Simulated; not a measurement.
# Resistance of the fcc Cu(111) / fcc Pd(111) interface, part 3 of 3

How much resistance does one fcc Cu(111) / fcc Pd(111) interface add to a current across the layers? Experiment: current-perpendicular-to-plane resistances of sputtered multilayers at 4.2 K give 2AR = 0.9 ± 0.1 fΩ m² (J. Bass, CPP magnetoresistance of magnetic multilayers: a critical review, arXiv:1511.07387 (2015), Table 10). Those interfaces are textured, rough and intermixed over some layers.

unnamed code; plane-wave DFT, PBE, PAW files; ballistic transport by layer matching (Landauer), zero bias (the session's first sound run).

So far, transmission per spin nearest the Fermi level: step 2 (transmission: PBE) 0.517; step 6 (LDA) 0.526; step 8 (r2SCAN, cutoff 500 eV) 0.496; step 10 (k-mesh 17×17×1, in plane spacing 2.5562 Å, lattice of Cu, PBE) 0.480.

## Step 12: Transmission: PBE on the upper metal's lattice, in plane spacing 2.7505 Å, lattice of Pd

And the upper metal's lattice, which puts it on the lower one. To save time only the energies from -0.06 to 0.06 eV are solved. The mesh is 52×52 and the cutoff, the files' own for this level, 420 eV.

This step: plane-wave DFT, PBE, PAW files; ballistic transport by layer matching (Landauer), zero bias.

The cell differs from the one that the last finished run ended in (a 2.556 → 2.751 Å, b 2.556 → 2.751 Å, c 42.186 → 36.435 Å).

File input.yaml:

```yaml
crystal:
  lattice:
    - [2.7505039575, 0.0, 0.0]
    - [-1.3752519787, 2.3820063004, 0.0]
    - [0.0, 0.0, 36.4352424162]
  atoms:
    - { symbol: Cu, position: [0.0, 0.0, 0.0274459543] }
    - { symbol: Cu, position: [0.3333333333, 0.6666666667, 0.0769195703] }
    - { symbol: Cu, position: [0.6666666667, 0.3333333333, 0.1263931863] }
    - { symbol: Cu, position: [0.0, 0.0, 0.1758668023] }
    - { symbol: Cu, position: [0.3333333333, 0.6666666667, 0.2253404183] }
    - { symbol: Cu, position: [0.6666666667, 0.3333333333, 0.2748140342] }
    - { symbol: Cu, position: [0.0, 0.0, 0.3242876502] }
    - { symbol: Cu, position: [0.3333333333, 0.6666666667, 0.3737612662] }
    - { symbol: Cu, position: [0.6666666667, 0.3333333333, 0.4232348822] }
    - { symbol: Pd, position: [0.0, 0.0, 0.4787904377] }
    - { symbol: Pd, position: [0.3333333333, 0.6666666667, 0.5404279329] }
    - { symbol: Pd, position: [0.6666666667, 0.3333333333, 0.602065428] }
    - { symbol: Pd, position: [0.0, 0.0, 0.6637029231] }
    - { symbol: Pd, position: [0.3333333333, 0.6666666667, 0.7253404183] }
    - { symbol: Pd, position: [0.6666666667, 0.3333333333, 0.7869779134] }
    - { symbol: Pd, position: [0.0, 0.0, 0.8486154085] }
    - { symbol: Pd, position: [0.3333333333, 0.6666666667, 0.9102529037] }
    - { symbol: Pd, position: [0.6666666667, 0.3333333333, 0.9718903988] }
kpoints:
  mp_grid: { grid: [16, 16, 1] }
hamiltonian:
  xc: pbe
scf:
  occupations: { method: fermi_dirac, width: 0.1 }
output:
  transmission:
    leads: [[3, 4], [12, 13]]
    kmesh: [52, 52]
    e_range: [-0.06, 0.06]
    de: 0.04
  write_potential: true
  write_density: true
  volumetric_format: npy
```

Started as:

```
> dft run input.yaml --threads 8 --pin off --max-ram 15360MiB --backend cpu --events-out ev --progress --plain --runs-dir out
```

Numbers of over 12 decimals in the logs are rounded to 6 here.

Output:

```text
[...]
Crystal: 18 atoms, lattice volume = 238.713 Å³
Basis set: ecut = 420 eV, 4651 PW (Γ)
Bands: 200, of which v1, the nominal top of the filled ones, is band 167 counted from 1 (166 counted from 0)
Symmetry: 12 space group operations
[...]
k-points: 30 of 256
[...]
SCF iter   1: F=—  HF=-122381.767661 eV  |F-HF|=—  |Δ(HF+E_count)|=         —  Δρ=2.63e-2  dr2=1.17e2  ethr=1.77e-3  ⟨swp⟩=5.4  Hψ=21041  notcnv=0  defer=305
[...]
SCF iter  12: F=-122381.353530 eV  HF=-122381.353530 eV  |F-HF|=4.68e-8  |Δ(HF+E_count)|=   3.74e-8  Δρ=2.55e-6  dr2=5.09e-8  ethr=3.00e-11  ⟨swp⟩=8.3  Hψ=21348  notcnv=0
SCF 1 converged in 12 iterations: F = -122381.353530 eV  dr2 = 5.09e-8
[...]
transmission: 765 of 7560 steps passed
transmission: 1521 of 7560 steps passed
[...]
transmission: 7560 of 7560 steps passed
SCF converged after 12 iterations
Free energy (F): -122381.353530 eV
[...]
Internal energy: -122380.750349 eV  (E = F + TS)
E sigma→0 (E₀):  -122381.051940 eV
Entropy (-TS):   -0.603182 eV (-33.510 meV/atom)
Fermi energy:    18.500734 eV
[...]
--- Band table (eV; the first three rows and the last of 30) ---
  k-point 0: bands = [... 163 lower, 17.3073, 17.3073, 17.4903, 17.4903, 17.7378, 17.7387, 17.7387, 17.7734, ... 29 higher]
  k-point 1: bands = [... 163 lower, 17.2851, 17.3467, 17.3922, 17.4911, 17.5070, 17.6658, 17.7490, 17.7512, ... 29 higher]
  k-point 2: bands = [... 163 lower, 17.2617, 17.2714, 17.3988, 17.4341, 17.5451, 17.7717, 17.8945, 18.0371, ... 29 higher]
  k-point 29: bands = [... 163 lower, 19.7973, 20.2885, 20.7543, 20.8582, 20.9736, 21.2129, 21.3774, 21.9019, ... 29 higher]
--- Transmission ---
  basis      : 55 plane waves across, 30 finite elements along
  points     : 252, standing for a mesh of 52 x 52
[...]
channels       : 9.134615e-1 a spin
[...]
slowest decay  : 0.1068 /Å at (0.2885, 0.2885)
[...]
channels       : 1.371672e0 a spin
[...]
slowest decay  : 0.0437 /Å at (0.1923, 0.1731)
  junction   : crystal 0 to crystal 1, 8.41 to 24.61 Å
    transmission   : 5.503020e-1 a spin
[...]
```

Elapsed: 74 s, on 8 threads of Arm Neoverse N1, shared host; peak memory 2.4 GiB; 8.1 min of CPU time.

This step gave:

| Quantity | Value |
| --- | --- |
| free energy | -122381.3535 eV |
| energy at zero smearing | -122381.0519 eV |
| Fermi energy | 18.50 eV |
| cell area | 6.552 Å² |
| step of the lead's potential | 15.2 meV |
| step of the upper lead's potential | 2.7 meV |

Per spin. The transmission, zone mean by energy, zero at the Fermi level:

```
energy (eV)  transmission, zone mean
    -0.0600                    0.579
    -0.0200                    0.550
     0.0200                    0.530
     0.0600                    0.514
```

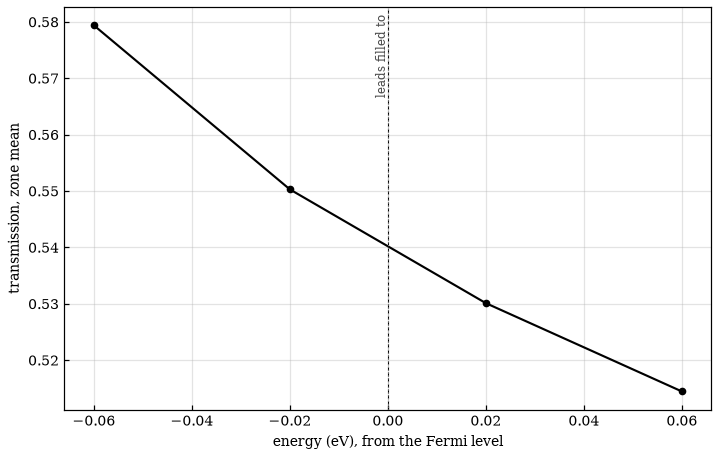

Transmission, zone mean, plotted against energy.

Over the solved energies the transmission per spin lies between 0.514 and 0.579, out of 0.919 channels of the lead on average (up to 0.929).

## Step 13: Resistance: PBE on the upper metal's lattice

This step: plane-wave DFT, PBE, PAW files; ballistic transport by layer matching (Landauer), zero bias; specific resistance of one interface, 1/T less the mean of the leads' 1/N.

Numbers from this step:

| Property | Result |
| --- | --- |
| area resistance | 0.7770 fΩ m² |
| T over the leads' mean channel count | 0.4840 |
| twice the interface resistance (2AR, or 2AR* for magnets) | 1.554 fΩ m² |

Twice the interface resistance is 1.55 fΩ m² here, against 1.31 in the first run; 48.4 % of the two leads' mean channel count pass, 57.3 % before.

## Step 14: What came out

```yaml
2ar_pbe: 1.31 fΩ m²
2ar_lda: 1.27 fΩ m²
2ar_r2scan: 1.41 fΩ m²
2ar_pbe_on_the_lower_metal_s_lattice: 1.24 fΩ m²
2ar_pbe_on_the_upper_metal_s_lattice: 1.55 fΩ m²
twice_the_interface_resistance_2ar_or_2ar_star_for_magnets_measured: 0.9 fΩ m² at 4.2 K (measured, sputtered multilayers; J. Bass, CPP magnetoresistance of magnetic multilayers: a critical review, arXiv:1511.07387 (2015), Table 10)
```

In words: One interface gives 2AR = 1.31 fΩ m² (PBE). The functionals span 1.27 to 1.41 fΩ m². A mesh a third as fine gives 1.26 against 1.31 fΩ m². The misfit of 7.3 % is shared out in plane at constant volume, which leaves both metals far from their own cubic or hexagonal shape; the values belong to these strained forms. With a misfit of 7.3 %, the choice of the common lattice gives 1.24 on the lower metal's and 1.55 fΩ m² on the upper one's. Against the measured 0.9 fΩ m², PBE gives 1.31, a ratio of 1.5: fair agreement. A misfit of 7.3 % forced into one lattice distorts both Fermi surfaces, while real films relax by dislocations. Earlier muffin-tin calculations for the perfect interface gave 1.5 fΩ m² (same review, Table 14). The formula assumes diffuse scattering between interfaces; layers sit on ideal sites at each metal's own atomic volume.

[Logs are printed without paths, hosts, clocks, repeated set-up lines and the standing remarks that a program may print on its own settings, such as how far it seeks lower states.]

[Hosts, paths, dates, database ids (printed as entryN), source tags and the programs' standing remarks are cut or masked in the printed files.]
